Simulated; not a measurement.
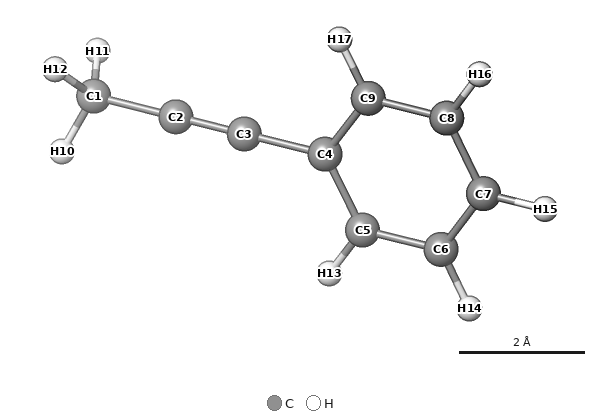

Fig. 1: The input geometry (ball-and-stick view, seen at a tilt; atoms are numbered from 1 in the order of the input).

## Run report: C9H8, single-point calculation

System: C9H8, SMILES CC#Cc1ccccc1.
Method: RKS PBE0-D4/def2-TZVPP.

The geometry comes from this level: PBE0-D4/def2-TZVP.

### Output
```
Functional definition: PBE0
  name "PBE0"
  cite "Adamo & Barone, J. Chem. Phys. 110, 6158 (1999) doi:10.1063/1.478522"
  cite "Perdew, Burke & Ernzerhof, Phys. Rev. Lett. 77, 3865 (1996) doi:10.1103/PhysRevLett.77.3865"
  parent pbe
  parameter a = 0.25
  parameter kappa = 0.804
  parameter beta = 0.06672455060314922
  exchange = (1 - a)*pbe_x(kappa = kappa, mu = beta*pi^2/3) + a*exact_x
  correlation = pbe_c(beta = beta)
2092 factors; their error is unknown
mean field evaluation 1: about -9441.2596 eV, gradient 7.2e1 eV
mean field evaluation 2: about -9440.7749 eV, gradient 7.2e1 eV
mean field evaluation 4: about -9453.6112 eV, gradient 7.0e0 eV
mean field evaluation 8: about -9453.7219 eV, gradient 2.6e-1 eV
mean field evaluation 16: about -9453.7243 eV, gradient 7.4e-4 eV
mean field -9453.72426241 eV, -347.4179586790 hartree, gradient 2.2e-5 eV, S^2 0.000000; 0 other end points of the search recorded, 0 dependent functions left out
reference -9453.72430258 eV, -347.4179601554 hartree; 31, 31 occupied and 360, 360 virtual orbitals, 2092 factors
Total energy: -9454.10348987 eV, -347.4318950314 hartree
```

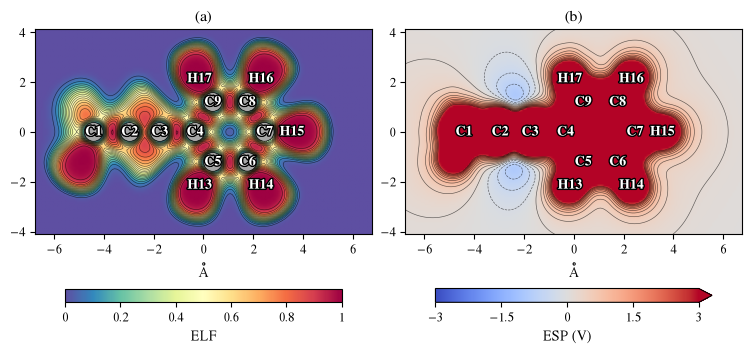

Fig. 2: (a) electron localisation function; (b) molecular electrostatic potential on the plane of atoms C8, C9 and H17. Grey discs, where drawn, cover atomic cores. Atoms in the plane: C and H. C–C (1.20 Å): the ELF peaks at about 0.85 between the atoms (a double or triple bond). C–C (1.38 Å): the ELF peaks at about 0.95 between the atoms, which marks a covalent bond.

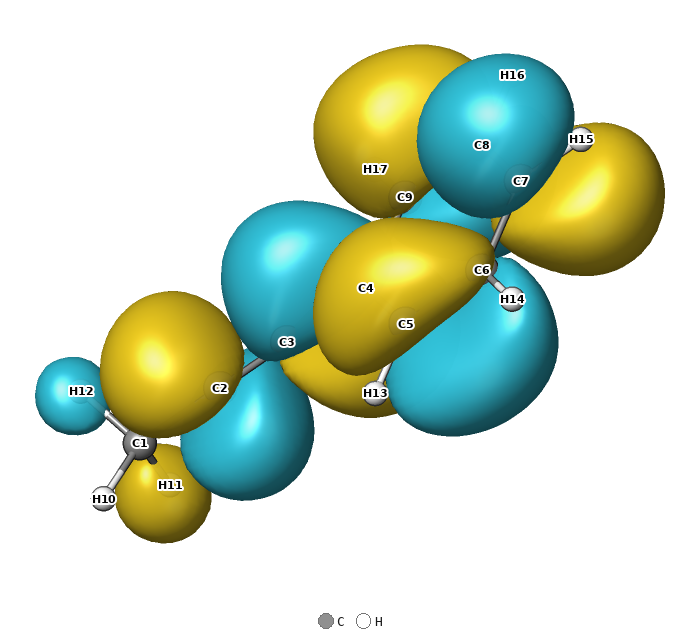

Fig. 3: The LUMO at ±0.06 Å⁻³ᐟ² (yellow and cyan are the two phases), seen at an oblique angle. By Hirshfeld shares it lies mainly on C7 (20 %), C4 (15 %), C2 (10 %), C5 (10 %) and C9 (10 %). Its energy is −0.78 eV.

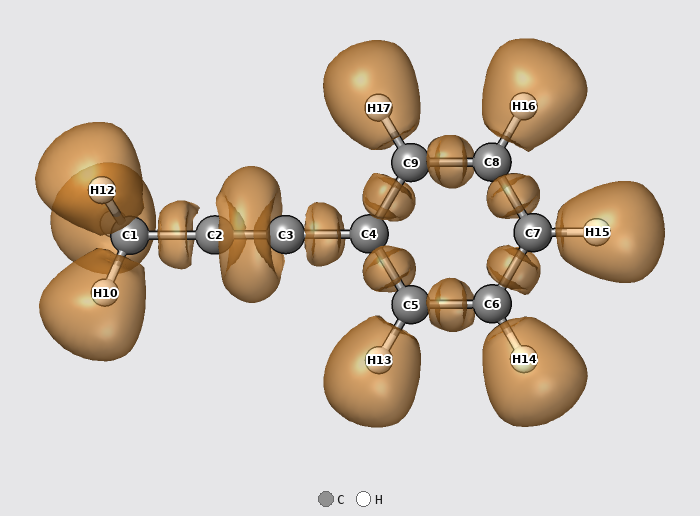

Fig. 4: Isosurface of the ELF at 0.75 (orange), seen face on. Only the valence region is drawn (cores and ρ < 0.01 e/Å³ removed). The ELF exceeds this value in nine regions between bonded C–C atoms (shared pairs) and eight regions around hydrogen nuclei. Values along some short contacts: C–C (1.20 Å): the ELF peaks at about 0.85 between the atoms (a multiple bond by its length, whose ELF region spreads away from the axis). C–H (1.08 Å): the ELF climbs to about 1 towards the hydrogen (a covalent bond by its length).

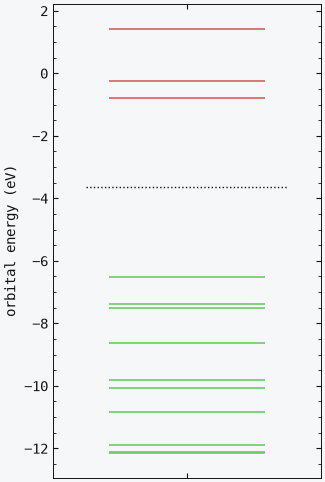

Fig. 5: Orbital energies near the frontier; the dotted line parts filled from empty levels, and levels within 0.02 eV of each other stand side by side. Highest filled −6.52 eV, lowest empty −0.78 eV, 5.74 eV apart.

This output came from the following input.

### Input
```yaml
crystal:
  periodic: [false, false, false]
  atoms:
    - {symbol: C, position_ang: [3.356059, -1.504055, -1.169655]}
    - {symbol: C, position_ang: [2.096704, -0.937840, -0.731196]}
    - {symbol: C, position_ang: [1.049000, -0.468245, -0.366463]}
    - {symbol: C, position_ang: [-0.188309, 0.085093, 0.066135]}
    - {symbol: C, position_ang: [-0.686624, 1.254733, -0.515196]}
    - {symbol: C, position_ang: [-1.890081, 1.789892, -0.090957]}
    - {symbol: C, position_ang: [-2.615535, 1.170368, 0.916805]}
    - {symbol: C, position_ang: [-2.129033, 0.008799, 1.499673]}
    - {symbol: C, position_ang: [-0.926331, -0.531992, 1.080462]}
    - {symbol: H, position_ang: [3.930007, -0.779106, -1.752057]}
    - {symbol: H, position_ang: [3.192946, -2.384819, -1.796675]}
    - {symbol: H, position_ang: [3.966730, -1.809640, -0.316137]}
    - {symbol: H, position_ang: [-0.117767, 1.735707, -1.301685]}
    - {symbol: H, position_ang: [-2.264756, 2.697449, -0.550366]}
    - {symbol: H, position_ang: [-3.557851, 1.591775, 1.247119]}
    - {symbol: H, position_ang: [-2.691038, -0.479991, 2.287287]}
    - {symbol: H, position_ang: [-0.543222, -1.438627, 1.532906]}
basis:
  gaussian: {orbitals: def2-TZVPP}
hamiltonian: {xc: pbe0, dispersion: d4}
output: {orbitals: {seedname: orbitals}}
```

Launched with:
```bash
dft run in.yaml --threads 2 --pin off --events-out ev --progress --plain --max-ram 32768MiB --backend cuda --devices 0, --max-vram 18GiB
```

### Results in brief

| quantity | value |
| --- | --- |
| outcome | converged |
| total energy | −9454.1035 eV |
| mean-field energy | −9453.7243 eV |
| dispersion energy | −0.3792 eV |
| SCF solution under orbital rotations | stable |
| HOMO | −6.52 eV |
| LUMO | −0.78 eV |
| hardware | 2 CPU threads and a GPU, shared host |
| wall time | 6.5 s (CPU time 4.3 s; the host was busy) |
| peak memory | 0.89 GiB |

Hardware: one NVIDIA H100 GPU, with 2 threads of AMD EPYC 7R13. The machine and GPU were shared, and the program was a development build.
